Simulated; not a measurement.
# AlN (P6_3mc): relaxation for a chemical potential

Wanted: AlN (P6_3mc) at rest, in the settings of the defect cells.

Program: an electronic-structure code. Level of theory: plane-wave PAW DFT, PBEsol; relaxation of a reference phase for chemical potentials; PAW set soft_1. Results are calculated unless marked as measured.

Experimental background.

“Electronic structure and chemical bonding anisotropy investigation of wurtzite AlN” (2011, arxiv:1112.6088) quotes from earlier work for AlN, wurtzite (literature value): lattice constant a (a lattice parameter, reported experimental value) 3.111 Å [Literature experimental value cited in the paper's theory part].

## 1. Starting point

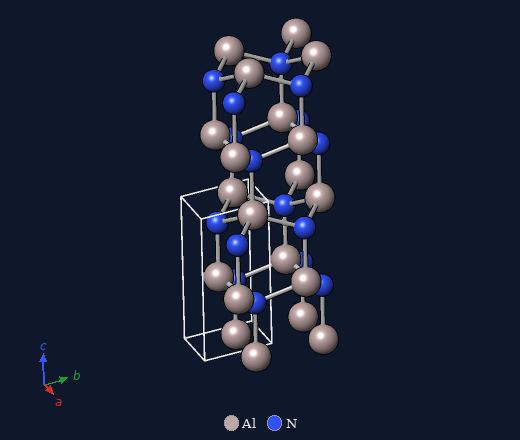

The cell as given, slightly off an axis (aluminium light grey, nitrogen blue). 2×2×2 cells are drawn. Some periodic images of atoms are drawn too.

## 2. Reference phase

Lattice and positions are set free, within the symmetry that the program keeps.

The input, pbesol/input.yaml:

```yaml
crystal:
  lattice:
    - [3.1285881, 0.0, 0.0]
    - [-1.5642941, 2.7094368, 0.0]
    - [0.0, 0.0, 5.016955]
  atoms:
    - { symbol: Al, position: [0.66666667, 0.33333333, 0.499287] }
    - { symbol: Al, position: [0.33333333, 0.66666667, 0.999287] }
    - { symbol: "N", position: [0.66666667, 0.33333333, 0.880713] }
    - { symbol: "N", position: [0.33333333, 0.66666667, 0.380713] }
basis:
  ecutwfc: 420
  xc_grid: 2
hamiltonian:
  xc: pbesol
  pseudopotentials: { kind: paw, paw: { folder: soft_1 }, xc_functional: pbe }
kpoints:
  mp_grid: { grid: [10, 10, 6] }
scf:
  occupations: { method: fermi_dirac, width: 0.01 }
  max_iter: 150
output:
  forces: true
  stress: true
relax:
  f_tol: 0.01
  max_steps: 60
  cell: {}
checkpoint:
  write: "../pbesol.run"
  compress: false
  write_wavefunctions: false
  write_every: 100000
```

Launch:

```sh
$ dft run input.yaml --threads 4 --pin off --max-ram 15073MiB --backend cpu --events-out ev --progress --plain --runs-dir out
```

Numbers of over 12 decimals in the logs are rounded to 6 here.

The log of the run:

```text
[... repeated set-up lines and file paths are left out, and long positions are rounded to six places ...]
Engine: dft, aarch64-unknown-linux-gnu
Pseudopotentials: kind: paw
Pseudopotential: Al, paw, valence charge 3, recommended cutoff 420 eV (normal), soft_1/Al.paw
Pseudopotential: N, paw, valence charge 5, recommended cutoff 420 eV (normal), soft_1/N.paw
Functional definition: PBEsol
  exchange = pbesol_x
  correlation = pbesol_c
Crystal: 4 atoms, lattice volume = 42.527 Å³
Basis set: ecut = 420 eV, 833 PW (Γ), exchange–correlation on 48×48×72 points (8 copies of the dense FFT grid, shifted against one another)
Bands: 12, of which v1, the nominal top of the filled ones, is band 8 counted from 1 (7 counted from 0)
Symmetry: 12 space group operations
Space group: P63mc (ITA 186), of the structure as read, at distance tolerance 3.5e-5 Å
k-points: 56 of 600 (time reversal used)
Non-local potential: Al, projectors of the file, l = 0: 2, l = 1: 2, l = 2: 1
Non-local potential: N, projectors of the file, l = 0: 2, l = 1: 2, l = 2: 1
PAW form: soft (Blöchl's): semilocal exchange-correlation on the pseudo side does not see the compensation charge
PAW frozen core: Al, regenerated for the run's functional, and the local potential with it (the file was generated under x = pbe(κ = 0.804, μ = 0.219515), c = pbe(β = 0.066725))
PAW frozen core: N, regenerated for the run's functional, and the local potential with it (the file was generated under x = pbe(κ = 0.804, μ = 0.219515), c = pbe(β = 0.066725))
PAW one-centre angular grid: Al, 110 points (default); XC on 64 Gauss nodes
PAW one-centre angular grid: N, 110 points (default); XC on 64 Gauss nodes
Initial density: superposition of atomic densities (chi_scale 0.1, normalization cell, long waves kept (reshape's long-wave potential 0.00 eV rms))
Initial wavefunctions: pseudopotential atomic-orbital guess
Functional: x = pbesol(κ = 0.804, μ = 0.123457), c = pbesol(β = 0.046)
SCF iter   1: F=—  HF=-1814.557101 eV  |F-HF|=—  |Δ(HF+E_count)|=         —  Δρ=1.27e-1  dr2=8.59e0  ethr=3.10e-3  ⟨swp⟩=5.8  Hψ=4234  notcnv=0
preconditioner: auto → none  [insulator: Δε(μ)=5.225 eV  Ē_g=13.993 eV  σ=0.010 eV  W_gap=1.00  n_scr=2 (ndim 8)  ℏωp=22.8 eV  f_vac=0.000  D(μ)=0.00/eV (n_scr^D=0)  ε∞_Penn≈3.6]
SCF iter   2: F=—  HF=-1812.031596 eV  |F-HF|=—  |Δ(HF+E_count)|=    2.53e0  Δρ=3.44e-2  dr2=3.62e-1  ethr=3.10e-3  ⟨swp⟩=2.9  Hψ=1949  notcnv=0
SCF iter   3: F=—  HF=-1811.928751 eV  |F-HF|=—  |Δ(HF+E_count)|=   1.03e-1  Δρ=1.27e-2  dr2=4.01e-2  ethr=2.27e-3  ⟨swp⟩=1.0  Hψ=752  notcnv=0
SCF iter   4: F=—  HF=-1811.918527 eV  |F-HF|=—  |Δ(HF+E_count)|=   1.02e-2  Δρ=4.12e-4  dr2=3.56e-5  ethr=2.50e-4  ⟨swp⟩=2.0  Hψ=895  notcnv=0
SCF iter   5: F=—  HF=-1811.918512 eV  |F-HF|=—  |Δ(HF+E_count)|=   1.49e-5  Δρ=5.12e-5  dr2=3.94e-7  ethr=2.22e-7  ⟨swp⟩=2.0  Hψ=1103  notcnv=0
SCF iter   6: F=-1811.918512 eV  HF=-1811.918512 eV  |F-HF|=7.59e-9  |Δ(HF+E_count)|=   3.07e-8  Δρ=5.11e-6  dr2=9.68e-9  ethr=6.25e-10  ⟨swp⟩=4.0  Hψ=2185  notcnv=0
SCF 1 converged in 6 iterations: F = -1811.918512 eV  dr2 = 9.68e-9
  greatest PAW one-centre occupation: 0.786 electrons in one spin orbital (limit 2), on the N atom at site 3 (counted from 0), in its partial waves of l = 0
relax step   1: F+E_penalty+E_count = -1811.91851186 eV  Δ(F+E_penalty+E_count) = +0.000e0 eV  max|allowed force component| = 6.051e-3 eV/Å  Δτ_max = 0.0000 Å  P = -3.168 GPa  Ω = 42.527 Å³  (6 SCF iters, dr2 threshold 1.00e-7 eV, accepted)
[... the SCF cycles and remarks between the steps are left out from here to the last step ...]
relax step   2: F+E_penalty+E_count = -1811.92433965 eV  Δ(F+E_penalty+E_count) = -5.828e-3 eV  max|allowed force component| = 6.276e-3 eV/Å  Δτ_max = 0.0007 Å  P = -1.560 GPa  Ω = 42.176 Å³  energy of the carried Pulay correction = +6.008e-4 eV  (6 SCF iters, dr2 threshold 4.00e-7 eV, accepted)
relax step   3: F+E_penalty+E_count = -1811.92652550 eV  Δ(F+E_penalty+E_count) = -2.186e-3 eV  max|allowed force component| = 2.377e-3 eV/Å  Δτ_max = 0.0006 Å  P = +0.035 GPa  Ω = 41.842 Å³  energy of the carried Pulay correction = +1.177e-3 eV  (6 SCF iters, dr2 threshold 4.00e-7 eV, accepted)
Initial wavefunctions: pseudopotential atomic-orbital guess (no wavefunctions were taken with the density)
iter 1 solved again at ethr=1.12e-8 eV; its pass at ethr=3.10e-3 eV (dr2=1.79e-6 eV) is discarded
SCF iter   1: F=—  HF=-1811.925457 eV  |F-HF|=—  |Δ(HF+E_count)|=         —  Δρ=6.78e-5  dr2=2.57e-7  ethr=1.12e-8  ⟨swp⟩=3.0  Hψ=6507  notcnv=0
SCF iter   2: F=—  HF=-1811.925428 eV  |F-HF|=—  |Δ(HF+E_count)|=   2.88e-5  Δρ=3.27e-5  dr2=5.16e-8  ethr=1.61e-9  ⟨swp⟩=2.0  Hψ=1110  notcnv=0
SCF iter   3: F=—  HF=-1811.925428 eV  |F-HF|=—  |Δ(HF+E_count)|=   1.33e-7  Δρ=5.24e-6  dr2=2.18e-9  ethr=3.22e-10  ⟨swp⟩=2.0  Hψ=1120  notcnv=0
iter 4 did not close the SCF: its close was put off for the readings that it lacked (scf_convergence_deferred on its scf_iter line)
SCF iter   4: F=-1811.925429 eV  HF=-1811.925429 eV  |F-HF|=2.39e-11  |Δ(HF+E_count)|=   3.27e-9  Δρ=5.34e-7  dr2=3.93e-11  ethr=1.36e-11  ⟨swp⟩=2.1  Hψ=1074  notcnv=0
iter 5 did not close the SCF: its close was put off for the readings that it lacked (scf_convergence_deferred on its scf_iter line)
SCF iter   5: F=-1811.925429 eV  HF=-1811.925429 eV  |F-HF|=4.55e-13  |Δ(HF+E_count)|=  2.50e-11  Δρ=5.54e-8  dr2=6.51e-13  ethr=1.00e-12  ⟨swp⟩=1.0  Hψ=672  notcnv=0
SCF iter   6: F=-1811.925429 eV  HF=-1811.925429 eV  |F-HF|=4.55e-13  |Δ(HF+E_count)|=  4.55e-13  Δρ=1.35e-8  dr2=2.68e-14  ethr=1.00e-12  ⟨swp⟩=2.0  Hψ=2016  notcnv=0
SCF 4 converged in 6 iterations: F = -1811.925429 eV  dr2 = 2.68e-14
relax step   4: F+E_penalty+E_count = -1811.92542850 eV  Δ(F+E_penalty+E_count) = +1.097e-3 eV  max|allowed force component| = 2.396e-3 eV/Å  Δτ_max = 0.0000 Å  P = -0.019 GPa  Ω = 41.842 Å³  stress off target by 2.19e-2 GPa  SCF on the basis re-selected at this cell (its energy is not comparable with the rows above)  (6 SCF iters)
basis re-selected at this cell: Δ(F+E_penalty+E_count) = +1.097e-3 eV, ΔP = -0.054 GPa vs the last step (what re-selecting the basis moved, of the pressure what is left beyond the Pulay correction that the steps carried, after the strain that the cell walked [...]
SCF converged after 6 iterations
Free energy (F): -1811.925429 eV
Harris-Foulkes:  -1811.925429 eV  (|F-HF|=4.55e-13)
Internal energy: -1811.925429 eV  (E = F + TS)
E sigma→0 (E₀):  -1811.925429 eV
Fermi energy:    9.082024 eV
--- Per-component energies (eV) ---
  E_band       = 28.451647
  E_kinetic    = 311.970127
  E_local      = -418.982308  (includes V_loc(G=0)·N_el)
  E_nonlocal   = 89.682423
  E_hartree    = 153.510453
  E_xc         = -195.984169
  E_vxc        = -213.006741  (∫ρ·V_xc dr)
  E_paw        = -1160.730419  (= ΣΔE_a)
  E_vpaw       = -48.234436  (= ΣTr[D̂ρ^β])
  E_aug_tail   = 0.001678  (compensation charges beyond the density's cutoff)
  E_ewald      = -591.487689
  E_core_change = 0.094476  (= ΣΔE_core)
  E_smearing   = -0.000000  (= −TS)
  E_closure    = 0.000000  (closes the sum)
  Σ components = -1811.925429   (vs F -1811.925429, Δ=0.00e0)
--- Forces (eV/Å), atoms counted from 1 ---
  atom   1  Al     0.00000000     0.00000000    -0.00239619
  atom   2  Al     0.00000000    -0.00000000    -0.00239619
  atom   3  N     -0.00000000    -0.00000000     0.00239492
  atom   4  N      0.00000000     0.00000000     0.00239492
  max |Σ_I F_I| component: 2.54e-6 eV/Å
--- Stress (GPa, compression-positive) ---
       -0.021870      -0.000000       0.000000
       -0.000000      -0.021870       0.000000
        0.000000       0.000000      -0.014039
  P = ⅓ Tr σ = -0.0193 GPa (-0.193 kbar)
--- Relaxed structure (3 steps of the walk, 3 accepted, 1 SCFs on fresh bases) ---
  F+E_penalty+E_count = -1811.92542850 eV   max|allowed force component| = 2.396e-3 eV/Å   (the final SCF, on the basis selected at the relaxed cell)
  cell:  # Å, volume = 41.8415 Å³
    - [3.113611, 2.8729318919013384e-8, 0.0]
    - [-1.556805, 2.696466, 0.0]
    - [0.0, 0.0, 4.983658]
  atoms:
    - { symbol: Al, position: [0.666667, 0.333333, 0.499034] }
    - { symbol: Al, position: [0.333333, 0.666667, 0.999034] }
    - { symbol: N, position: [0.666667, 0.333333, 0.880966] }
    - { symbol: N, position: [0.333333, 0.666667, 0.380966] }
```

Run time: 3.1 s. Hardware: 4 threads of Arm Neoverse V2, shared host; peak memory 0.39 GiB.

The steps of the relaxation:

```csv
step,energy less that of the first step (eV),largest force component (eV/Å),pressure (GPa),volume (Å³)
1,0.0000,0.0061,-3.17,42.53
2,-0.0058,0.0063,-1.56,42.18
3,-0.0080,0.0024,0.03,41.84
4*,-0.0069,0.0024,-0.02,41.84
```

Relaxation steps marked * repeat the geometry before them on a plane-wave basis chosen anew for their cell, so energy and pressure can jump there.

Forces are held to the 12 operations that the run works with; a distortion that breaks them can't arise in this run.

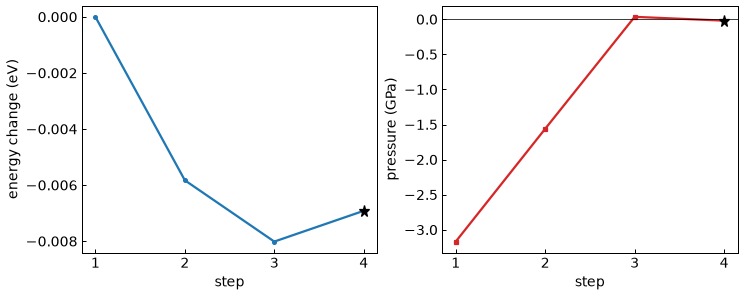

Energy and pressure along the relaxation. Stars mark steps on a basis chosen anew.

```csv
"conventional cell, symmetrised",before,after,change
a (Å),3.129,3.114,-0.5 %
b (Å),3.129,3.114,-0.5 %
c (Å),5.017,4.984,-0.7 %
volume (Å³/atom),10.63,10.46,-1.6 %
```

The relaxed structure:

```xyz
4
Lattice="3.1136 0.0000 0.0000 -1.5568 2.6965 0.0000 0.0000 0.0000 4.9837" Properties=species:S:1:pos:R:3 pbc="T T T"
Al    1.5568    0.8988    2.4870
Al    0.0000    1.7976    4.9788
N     1.5568    0.8988    4.3904
N     0.0000    1.7976    1.8986
```

Numbers from this step:

```yaml
energy_per_atom_on_the_program_s_zero: -452.9814 eV
```

The relaxation ends with a largest force component of 0.0024 eV/Å and a pressure of -0.02 GPa.

## 3. Outcome

| Quantity | Value |
| --- | --- |
| formation energy from Al (fcc) and N (N2 molecule) | -1.466 eV/atom |
| volume per atom, start and end | 10.63 and 10.46 Å³ |
| cell vectors at the end, lengths | 3.114, 3.114, 4.984 Å |

In words: The cell shrank by 1.6 % in volume. The energy per atom is on the program's own zero and has a meaning only in differences between runs alike.

Calculation against experiment:

| quantity | measured | PBEsol |
| --- | --- | --- |
| lattice constant a (Å) | 3.111 | 3.114 (+0.1 %) |

Measured values from arxiv:1112.6088 (2011).

**Verdict.** The lattice constant a is off by +0.1 %: good agreement. The grades are ours: good and fair within 0.7 and 1.5 % for the lattice constant a. For lattice constants the calculation has a static lattice, without zero-point motion or thermal expansion.

[Logs are printed without paths, hosts, clocks, repeated set-up lines and the standing remarks that a program may print on its own settings, such as how far it seeks lower states.]

[Elemental Th, Pa, Ac and Ra were run at their measured lattice, without relaxation.]

[Hosts, paths, dates, database ids (printed as entryN), source tags and the programs' standing remarks are cut or masked in the printed files.]
